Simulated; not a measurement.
# Run report: Ge53N, geometry relaxation (part 1 of 6)

System: Ge53N (defect cell, 54 atoms in the cell).
Method: DFT PBE, scalar-relativistic, plane waves, PAW, spin-polarised.

The structure derives from an entry of the Crystallography Open Database.

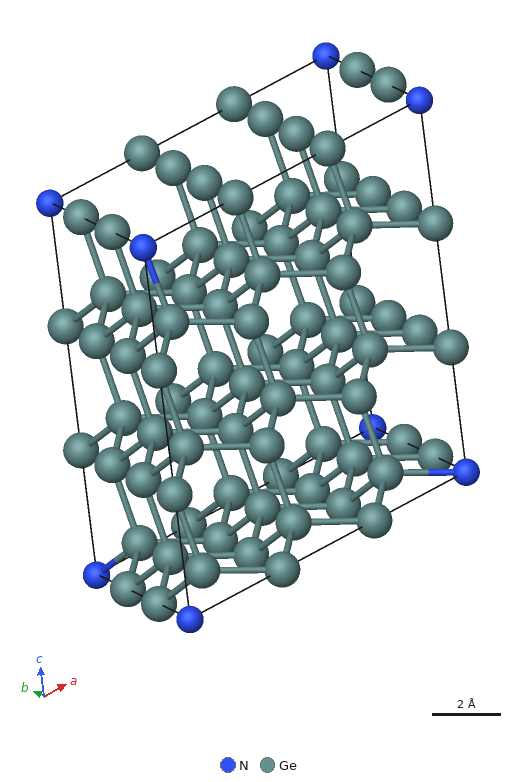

*The starting structure (ball-and-stick view of the cell of the calculation, seen slightly off an axis).*

## Input file
```yaml
crystal:
  lattice:
    - [0.0, 8.48673, 8.48673]
    - [8.48673, 0.0, 8.48673]
    - [8.48673, 8.48673, 0.0]
  atoms:
    - { symbol: "N", position: [-0.0011110538, 3.91741e-05, -0.0019267167], spin: 0.5 }
    - { symbol: Ge, position: [0.0, 0.0, 0.333333] }
    - { symbol: Ge, position: [0.0, 0.0, 0.666667] }
    - { symbol: Ge, position: [0.0, 0.333333, 0.0] }
    - { symbol: Ge, position: [0.0, 0.333333, 0.333333] }
    - { symbol: Ge, position: [0.0, 0.333333, 0.666667] }
    - { symbol: Ge, position: [0.0, 0.666667, 0.0] }
    - { symbol: Ge, position: [0.0, 0.666667, 0.333333] }
    - { symbol: Ge, position: [0.0, 0.666667, 0.666667] }
    - { symbol: Ge, position: [0.333333, 0.0, 0.0] }
    - { symbol: Ge, position: [0.333333, 0.0, 0.333333] }
    - { symbol: Ge, position: [0.333333, 0.0, 0.666667] }
    - { symbol: Ge, position: [0.333333, 0.333333, 0.0] }
    - { symbol: Ge, position: [0.333333, 0.333333, 0.333333] }
    - { symbol: Ge, position: [0.333333, 0.333333, 0.666667] }
    - { symbol: Ge, position: [0.333333, 0.666667, 0.0] }
    - { symbol: Ge, position: [0.333333, 0.666667, 0.333333] }
    - { symbol: Ge, position: [0.333333, 0.666667, 0.666667] }
    - { symbol: Ge, position: [0.666667, 0.0, 0.0] }
    - { symbol: Ge, position: [0.666667, 0.0, 0.333333] }
    - { symbol: Ge, position: [0.666667, 0.0, 0.666667] }
    - { symbol: Ge, position: [0.666667, 0.333333, 0.0] }
    - { symbol: Ge, position: [0.666667, 0.333333, 0.333333] }
    - { symbol: Ge, position: [0.666667, 0.333333, 0.666667] }
    - { symbol: Ge, position: [0.666667, 0.666667, 0.0] }
    - { symbol: Ge, position: [0.666667, 0.666667, 0.333333] }
    - { symbol: Ge, position: [0.666667, 0.666667, 0.666667] }
    - { symbol: Ge, position: [0.0862791842, 0.083595659, 0.0851249239], spin: 0.5 }
    - { symbol: Ge, position: [0.083333, 0.083333, 0.416667] }
    - { symbol: Ge, position: [0.0869431813, 0.0822202039, 0.7538687099], spin: 0.5 }
    - { symbol: Ge, position: [0.083333, 0.416667, 0.083333] }
    - { symbol: Ge, position: [0.083333, 0.416667, 0.416667] }
    - { symbol: Ge, position: [0.083333, 0.416667, 0.75] }
    - { symbol: Ge, position: [0.0841139953, 0.7496016412, 0.0806079214], spin: 0.5 }
    - { symbol: Ge, position: [0.083333, 0.75, 0.416667] }
    - { symbol: Ge, position: [0.083333, 0.75, 0.75] }
    - { symbol: Ge, position: [0.416667, 0.083333, 0.083333] }
    - { symbol: Ge, position: [0.416667, 0.083333, 0.416667] }
    - { symbol: Ge, position: [0.416667, 0.083333, 0.75] }
    - { symbol: Ge, position: [0.416667, 0.416667, 0.083333] }
    - { symbol: Ge, position: [0.416667, 0.416667, 0.416667] }
    - { symbol: Ge, position: [0.416667, 0.416667, 0.75] }
    - { symbol: Ge, position: [0.416667, 0.75, 0.083333] }
    - { symbol: Ge, position: [0.416667, 0.75, 0.416667] }
    - { symbol: Ge, position: [0.416667, 0.75, 0.75] }
    - { symbol: Ge, position: [0.7478821263, 0.0771718181, 0.0867761319], spin: 0.5 }
    - { symbol: Ge, position: [0.75, 0.083333, 0.416667] }
    - { symbol: Ge, position: [0.75, 0.083333, 0.75] }
    - { symbol: Ge, position: [0.75, 0.416667, 0.083333] }
    - { symbol: Ge, position: [0.75, 0.416667, 0.416667] }
    - { symbol: Ge, position: [0.75, 0.416667, 0.75] }
    - { symbol: Ge, position: [0.75, 0.75, 0.083333] }
    - { symbol: Ge, position: [0.75, 0.75, 0.416667] }
    - { symbol: Ge, position: [0.75, 0.75, 0.75] }
magnetization:
  spin_polarized: true
basis:
  ecutwfc: 420
  fft_grid_basis: typed
kpoints:
  mp_grid: { grid: [1, 1, 1] }
hamiltonian:
  xc: pbe
  pseudopotentials: { kind: paw }
scf:
  occupations: { method: gaussian, width: 0.05 }
output:
  forces: true
  stress: false
  eigenvalues: false
  bader: false
  write_density: false
  volumetric_format: npy
  populations: true
relax:
  adjacent_minimum: "off"
  max_steps: 30
  f_tol: 0.05
```

Command:
```bash
dft run input.yaml --threads 8 --pin off --max-ram 16384MiB --backend cpu --events-out ev --progress --plain --runs-dir out
```

## Log
```
settings of this run that can trade accuracy for cost: output.eigenvalues: false. Do not mix this run's numbers with those of runs without the same settings; the input reference describes each key
Engine: dft, x86_64-unknown-linux-gnu
Pseudopotentials: kind: paw
Pseudopotential: N, paw, valence charge 5, recommended cutoff 420 eV (normal), N.paw
Pseudopotential: Ge, paw, valence charge 14, recommended cutoff 420 eV (normal), Ge.paw
Functional definition: PBE
  parameter kappa = 0.804
  parameter beta = 0.06672455060314922
  exchange = pbe_x(kappa = kappa, mu = beta*pi^2/3)
  correlation = pbe_c(beta = beta)
Crystal: 54 atoms, lattice volume = 1222.506 Å³
Basis set: ecut = 420 eV, 23973 PW (Γ), exchange–correlation on 162×162×162 points (8 copies of the dense FFT grid, shifted against one another)
Bands: 450, of which v1, the nominal top of the filled ones, is band 374 counted from 1 (373 counted from 0)
Symmetry: 1 space group operations
Space group: P1 (ITA 1), of the structure as read, at distance tolerance 1.1e-4 Å
Magnetic group: BNS 1.1 (UNI 1), of the structure as read, at distance tolerance 1.1e-4 Å
k-points: 1
Non-local potential: N, projectors of the file, l = 0: 2, l = 1: 2, l = 2: 1
Non-local potential: Ge, projectors of the file, l = 0: 2, l = 1: 2, l = 2: 3, l = 3: 1
PAW form: soft (Blöchl's): semilocal exchange-correlation on the pseudo side does not see the compensation charge
PAW one-centre angular grid: N, 110 points (default); XC on 64 Gauss nodes
PAW one-centre angular grid: Ge, 590 points (default); XC on 64 Gauss nodes
Initial density: superposition of atomic densities (chi_scale 0.1, normalization cell, long waves kept (reshape's long-wave potential 0.34 eV rms))
Starting moments: Σ|m| = 2.5 μB on 5 of 54 sites
Initial wavefunctions: pseudopotential atomic-orbital guess
Functional: x = pbe(κ = 0.804, μ = 0.2195149727645171), c = pbe(β = 0.06672455060314922)
SCF iter   1: F=—  HF=-227999.446357 eV  |F-HF|=—  |Δ(HF+E_count)|=         —  Δρ=2.70e-2 (↑2.59e-2 ↓2.70e-2)  dr2=4.97e1  dr2_m=1.91e0  M=2.259 μB ∫|m|=2.271 μB  β_m=0.30  ethr=3.10e-3  ⟨swp⟩=6.0  Hψ=3184  notcnv=0
preconditioner: auto → Kerker (q_TF=auto, 2.513 Å⁻¹)  [metal: Δε(μ)=0.028 eV  Ē_g=22.408 eV  σ=0.050 eV  W_gap=0.31  n_scr=330 (ndim 8)  ℏωp=29.0 eV  f_vac=0.001  D(μ)=23.73/eV (n_scr^D=136)]
spin=Collinear: Kerker preconditioning applied to the charge; magnetization (m = ρ↑ − ρ↓) channel mixes plain (no charge-response kernel on spin).
SCF iter   2: F=—  HF=-227997.296785 eV  |F-HF|=—  |Δ(HF+E_count)|=    2.15e0  Δρ=1.89e-2 (↑1.85e-2 ↓1.89e-2)  dr2=1.49e1  dr2_m=1.01e0  M=1.178 μB ∫|m|=1.234 μB  β_m=0.30  ethr=3.10e-3  ⟨swp⟩=2.0  Hψ=1252  notcnv=0  defer=45
SCF iter   3: F=—  HF=-227996.519127 eV  |F-HF|=—  |Δ(HF+E_count)|=   7.78e-1  Δρ=1.35e-2 (↑1.35e-2 ↓1.35e-2)  dr2=9.71e0  dr2_m=5.01e-1  M=1.336 μB ∫|m|=1.390 μB  β_m=0.30  ethr=2.00e-3  ⟨swp⟩=2.0  Hψ=797  notcnv=0  defer=55
SCF iter   4: F=—  HF=-227994.936243 eV  |F-HF|=—  |Δ(HF+E_count)|=    1.58e0  Δρ=6.22e-3 (↑6.22e-3 ↓5.75e-3)  dr2=9.50e-1  dr2_m=2.65e-1  M=0.945 μB ∫|m|=1.044 μB  β_m=0.30  ethr=1.30e-3  ⟨swp⟩=2.0  Hψ=1021  notcnv=0  defer=63
SCF iter   5: F=—  HF=-227995.060845 eV  |F-HF|=—  |Δ(HF+E_count)|=   1.25e-1  Δρ=4.54e-3 (↑4.54e-3 ↓4.44e-3)  dr2=4.25e-1  dr2_m=1.37e-1  M=0.827 μB ∫|m|=0.933 μB  β_m=0.30  ethr=1.27e-4  ⟨swp⟩=2.0  Hψ=1063  notcnv=0  defer=124
SCF iter   6: F=—  HF=-227995.327714 eV  |F-HF|=—  |Δ(HF+E_count)|=   2.67e-1  Δρ=2.81e-3 (↑2.53e-3 ↓2.81e-3)  dr2=5.10e-2  dr2_m=7.19e-2  M=0.756 μB ∫|m|=0.861 μB  β_m=0.30  ethr=5.69e-5  ⟨swp⟩=3.0  Hψ=1552  notcnv=0  defer=124
SCF iter   7: F=—  HF=-227995.358345 eV  |F-HF|=—  |Δ(HF+E_count)|=   3.06e-2  Δρ=1.92e-3 (↑1.90e-3 ↓1.92e-3)  dr2=2.99e-2  dr2_m=3.78e-2  M=0.715 μB ∫|m|=0.815 μB  β_m=0.30  ethr=6.83e-6  ⟨swp⟩=2.0  Hψ=1552  notcnv=0  defer=124
SCF iter   8: F=—  HF=-227995.380387 eV  |F-HF|=—  |Δ(HF+E_count)|=   2.20e-2  Δρ=1.38e-3 (↑1.38e-3 ↓1.38e-3)  dr2=1.01e-2  dr2_m=2.06e-2  M=0.669 μB ∫|m|=0.764 μB  β_m=0.30  ethr=4.01e-6  ⟨swp⟩=2.0  Hψ=1552  notcnv=0  defer=124
Mixer restart at iter 8: flushing history
spin-set hold released at iteration 8 (site moments contracting): the magnetisation degrees of freedom join the quasi-Newton model from the next iteration; the mixer history was flushed
SCF iter   9: F=—  HF=-227995.381901 eV  |F-HF|=—  |Δ(HF+E_count)|=   1.51e-3  Δρ=1.05e-3 (↑1.02e-3 ↓1.05e-3)  dr2=6.43e-3  dr2_m=1.16e-2  M=0.627 μB ∫|m|=0.716 μB  β_m=0.64  ethr=1.35e-6  ⟨swp⟩=3.0  Hψ=1585  notcnv=0  defer=124
preconditioner: auto → Resta (q_TF=auto, 2.513 Å⁻¹)  ε∞=2.7  [insulator: Δε(μ)=0.113 eV  Ē_g=22.355 eV  σ=0.050 eV  W_gap=0.56  n_scr=330 (ndim 8)  ℏωp=29.0 eV  f_vac=0.100  D(μ)=36.41/eV (n_scr^D=258)  ε∞_Penn≈2.7]
spin=Collinear: Resta preconditioning applied to the charge; magnetization (m = ρ↑ − ρ↓) channel mixes plain (no charge-response kernel on spin).
SCF iter  10: F=—  HF=-227995.388558 eV  |F-HF|=—  |Δ(HF+E_count)|=   6.66e-3  Δρ=6.52e-4 (↑6.52e-4 ↓1.66e-4)  dr2=1.05e-2  dr2_m=1.12e-3  M=0.469 μB ∫|m|=0.536 μB  β_m=0.58  ethr=8.61e-7  ⟨swp⟩=2.5  Hψ=1000  notcnv=0  defer=124
SCF iter  11: F=—  HF=-227995.388568 eV  |F-HF|=—  |Δ(HF+E_count)|=   1.03e-5  Δρ=4.66e-4 (↑1.10e-4 ↓4.66e-4)  dr2=4.34e-3  dr2_m=7.01e-4  M=0.409 μB ∫|m|=0.468 μB  β_m=0.56  ethr=8.61e-7  ⟨swp⟩=2.5  Hψ=1077  notcnv=0  defer=124
SCF iter  12: F=—  HF=-227995.388731 eV  |F-HF|=—  |Δ(HF+E_count)|=   1.63e-4  Δρ=2.09e-4 (↑1.89e-4 ↓2.09e-4)  dr2=1.89e-4  dr2_m=4.33e-4  M=0.359 μB ∫|m|=0.408 μB  β_m=0.78  ethr=5.81e-7  ⟨swp⟩=2.0  Hψ=993  notcnv=0  defer=124
SCF iter  13: F=—  HF=-227995.389631 eV  |F-HF|=—  |Δ(HF+E_count)|=   9.01e-4  Δρ=1.07e-4 (↑1.03e-4 ↓1.07e-4)  dr2=2.08e-4  dr2_m=1.13e-4  M=0.226 μB ∫|m|=0.254 μB  β_m=0.71  ethr=2.53e-8  ⟨swp⟩=3.0  Hψ=1744  notcnv=0  defer=124
SCF iter  14: F=—  HF=-227995.389796 eV  |F-HF|=—  |Δ(HF+E_count)|=   1.65e-4  Δρ=5.65e-5 (↑5.19e-5 ↓5.65e-5)  dr2=1.16e-5  dr2_m=3.17e-5  M=0.147 μB ∫|m|=0.162 μB  β_m=0.86  ethr=2.53e-8  ⟨swp⟩=3.0  Hψ=1532  notcnv=0  defer=124
SCF iter  15: F=—  HF=-227995.389916 eV  |F-HF|=—  |Δ(HF+E_count)|=   1.19e-4  Δρ=2.69e-5 (↑2.32e-5 ↓2.69e-5)  dr2=7.29e-6  dr2_m=6.24e-6  M=0.068 μB ∫|m|=0.074 μB  β_m=0.93  ethr=1.56e-9  ⟨swp⟩=4.0  Hψ=2317  notcnv=0
SCF iter  16: F=—  HF=-227995.389948 eV  |F-HF|=—  |Δ(HF+E_count)|=   3.24e-5  Δρ=1.21e-5 (↑1.21e-5 ↓9.80e-6)  dr2=7.17e-6  dr2_m=8.94e-7  M=0.024 μB ∫|m|=0.026 μB  β_m=0.79  ethr=9.76e-10  ⟨swp⟩=3.0  Hψ=2128  notcnv=0
SCF iter  17: F=-227995.389951 eV  HF=-227995.389951 eV  |F-HF|=9.16e-8  |Δ(HF+E_count)|=   2.61e-6  Δρ=4.42e-6 (↑4.33e-6 ↓4.42e-6)  dr2=2.93e-7  dr2_m=1.88e-7  M=0.006 μB ∫|m|=0.008 μB  ethr=9.59e-10  ⟨swp⟩=3.0  Hψ=1874  notcnv=0
WARN: the starting moments were not kept: the SCF closed with an absolute magnetisation of 7.6e-3 μB, where they sum to 2.5 μB in size (5 sites). That is at most 0.1 of that sum. Measured as dr2_m measures the in/out step, that magnetisation stands 7.6e-7 eV from none, at or under the dr2_threshold of 6.3e-5 eV: it is no larger than a step whose dr2_m would equal this threshold. The system may hold no moment; this SCF shows only that its start led to no more than that. To try another start: raise the starting moments (crystal.atoms[].spin, magnetization.per_species, magnetization.initial_magnetization, or on a non-collinear deck that types none of these the spinor_matrix: blocks that start its atoms; where the total moment is fixed, keep their sum and leave initial_magnetization as it is; typed ones take the place of any that the run laid by itself, positive ones on a crystal's lanthanoids without a Hubbard term where scf.initial_density.shell_occupations: [] is typed) or, if the notice of its spin-set hold's release reads "site moments contracting" or "site moments show no strong build", lengthen the hold (scf.mixing.spin_hold: { on: { confirm: 4 } }). Each may lead to a state that holds a moment. A second SCF, from the converged charge density, with the starting moments and any scf.initial_density.shell_occupations laid on it anew, would have followed, and was not run: the deck does not ask for one (magnetization.retry_lost_moments is false, the default). To let it run, set magnetization.retry_lost_moments: true and run the deck again, where that key's refused combinations let it; where memory then withholds it, that run's warning says so.
SCF 1 converged in 17 iterations: F = -227995.389951 eV  dr2 = 2.93e-7
  greatest PAW one-centre occupation: 0.998 electrons in one spin orbital (limit 2), on the Ge atom at site 29 (counted from 0), in its partial waves of l = 2
relax step   1: F+E_penalty+E_count = -227995.38995072 eV  Δ(F+E_penalty+E_count) = +0.000e0 eV  max|allowed force component| = 1.915e0 eV/Å  Δτ_max = 0.0000 Å  (17 SCF iters, dr2 threshold 6.25e-5 eV, accepted)
Initial density: handed on by an earlier stage of this run
Starting moments: Σ|m| = 2.5 μB on 5 of 54 sites; this step starts from the density that it was given
Initial wavefunctions: those handed on with the density
iter 1 solved again at ethr=4.96e-5 eV; its pass at ethr=3.10e-3 eV (dr2=3.70e-1 eV) is discarded
SCF iter   1: F=—  HF=-227996.291021 eV  |F-HF|=—  |Δ(HF+E_count)|=         —  Δρ=9.16e-3 (↑5.95e-3 ↓9.16e-3)  dr2=3.69e-1  dr2_m=5.90e-1  M=-0.018 μB ∫|m|=0.106 μB  β_m=0.30  ethr=4.96e-5  ⟨swp⟩=1.0  Hψ=2640  notcnv=0  defer=124
preconditioner: auto → Resta (q_TF=auto, 2.513 Å⁻¹)  ε∞=2.7  [insulator: Δε(μ)=0.173 eV  Ē_g=22.350 eV  σ=0.050 eV  W_gap=0.72  n_scr=330 (ndim 8)  ℏωp=29.0 eV  f_vac=0.098  D(μ)=39.73/eV (n_scr^D=282)  ε∞_Penn≈2.7]
spin=Collinear: Resta preconditioning applied to the charge; magnetization (m = ρ↑ − ρ↓) channel mixes plain (no charge-response kernel on spin).
SCF iter   2: F=—  HF=-227996.490091 eV  |F-HF|=—  |Δ(HF+E_count)|=   1.99e-1  Δρ=6.46e-3 (↑4.24e-3 ↓6.46e-3)  dr2=1.46e-1  dr2_m=2.93e-1  M=-0.015 μB ∫|m|=0.083 μB  β_m=0.63  ethr=4.94e-5  ⟨swp⟩=2.0  Hψ=1022  notcnv=0  defer=124
SCF iter   3: F=—  HF=-227996.701352 eV  |F-HF|=—  |Δ(HF+E_count)|=   2.11e-1  Δρ=7.34e-4 (↑6.48e-4 ↓7.34e-4)  dr2=5.70e-2  dr2_m=1.86e-3  M=-0.009 μB ∫|m|=0.024 μB  β_m=0.56  ethr=1.96e-5  ⟨swp⟩=2.0  Hψ=1394  notcnv=0  defer=124
SCF iter   4: F=—  HF=-227996.697479 eV  |F-HF|=—  |Δ(HF+E_count)|=   3.87e-3  Δρ=3.99e-4 (↑3.99e-4 ↓3.72e-4)  dr2=1.05e-2  dr2_m=4.62e-5  M=-0.008 μB ∫|m|=0.016 μB  β_m=0.49  ethr=7.63e-6  ⟨swp⟩=2.0  Hψ=1118  notcnv=0  defer=124
SCF iter   5: F=—  HF=-227996.696388 eV  |F-HF|=—  |Δ(HF+E_count)|=   1.09e-3  Δρ=1.16e-4 (↑1.12e-4 ↓1.16e-4)  dr2=5.76e-4  dr2_m=2.25e-5  M=-0.007 μB ∫|m|=0.013 μB  β_m=0.61  ethr=1.41e-6  ⟨swp⟩=2.0  Hψ=1254  notcnv=0  defer=124
SCF iter   6: F=—  HF=-227996.696656 eV  |F-HF|=—  |Δ(HF+E_count)|=   2.68e-4  Δρ=4.46e-5 (↑3.99e-5 ↓4.46e-5)  dr2=8.15e-5  dr2_m=3.79e-6  M=-0.005 μB ∫|m|=0.007 μB  β_m=0.69  ethr=7.71e-8  ⟨swp⟩=2.0  Hψ=994  notcnv=0  defer=124
SCF iter   7: F=-227996.696730 eV  HF=-227996.696728 eV  |F-HF|=2.37e-6  |Δ(HF+E_count)|=   7.17e-5  Δρ=1.19e-5 (↑1.19e-5 ↓1.19e-5)  dr2=1.03e-5  dr2_m=2.79e-7  M=-0.004 μB ∫|m|=0.004 μB  ethr=1.09e-8  ⟨swp⟩=3.0  Hψ=2380  notcnv=0
the starting moments were not kept: the SCF closed with an absolute magnetisation of 4.3e-3 μB, where they sum to 2.5 μB in size (5 sites). That is at most 0.1 of that sum. Measured as dr2_m measures the in/out step, that magnetisation stands 2.6e-7 eV from none, at or under the dr2_threshold of 1.0e-4 eV: it is no larger than a step whose dr2_m would equal this threshold.
SCF 2 converged in 7 iterations: F = -227996.696730 eV  dr2 = 1.03e-5
relax step   2: F+E_penalty+E_count = -227996.69673021 eV  Δ(F+E_penalty+E_count) = -1.307e0 eV  max|allowed force component| = 8.064e-1 eV/Å  Δτ_max = 0.1908 Å  (7 SCF iters, dr2 threshold 1.00e-4 eV, accepted)
[... from here on the SCF iterations and repeated set-up lines of each step are left out, up to the last step ...]
SCF 3 converged in 7 iterations: F = -227997.046014 eV  dr2 = 5.48e-6
relax step   3: F+E_penalty+E_count = -227997.04601446 eV  Δ(F+E_penalty+E_count) = -3.493e-1 eV  max|allowed force component| = 2.403e-1 eV/Å  Δτ_max = 0.1952 Å  (7 SCF iters, dr2 threshold 4.06e-5 eV, accepted)
SCF 4 converged in 8 iterations: F = -227996.981344 eV  dr2 = 1.60e-7
relax step   4: F+E_penalty+E_count = -227996.98134379 eV  Δ(F+E_penalty+E_count) = +6.467e-2 eV  max|allowed force component| = 3.226e-1 eV/Å  Δτ_max = 0.0416 Å  (8 SCF iters, dr2 threshold 5.13e-6 eV, rejected (line search))
SCF 5 converged in 9 iterations: F = -227997.063817 eV  dr2 = 1.81e-8
relax step   5: F+E_penalty+E_count = -227997.06381656 eV  Δ(F+E_penalty+E_count) = -1.780e-2 eV  max|allowed force component| = 7.705e-2 eV/Å  Δτ_max = 0.0203 Å  (9 SCF iters, accepted)
SCF 6 converged in 8 iterations: F = -227997.066294 eV  dr2 = 1.03e-8
relax step   6: F+E_penalty+E_count = -227997.06629409 eV  Δ(F+E_penalty+E_count) = -2.478e-3 eV  max|allowed force component| = 6.951e-2 eV/Å  Δτ_max = 0.0239 Å  (8 SCF iters, accepted)
SCF 7 converged in 8 iterations: F = -227997.065987 eV  dr2 = 1.04e-8
```

Run time: the run behind this (54 atoms in its input) took 2.1 min (wall time) on 8 threads of Intel Xeon Platinum 8488C (Sapphire Rapids), with a peak memory of 3.1 GiB. The host was shared with other jobs. The program was a development build.
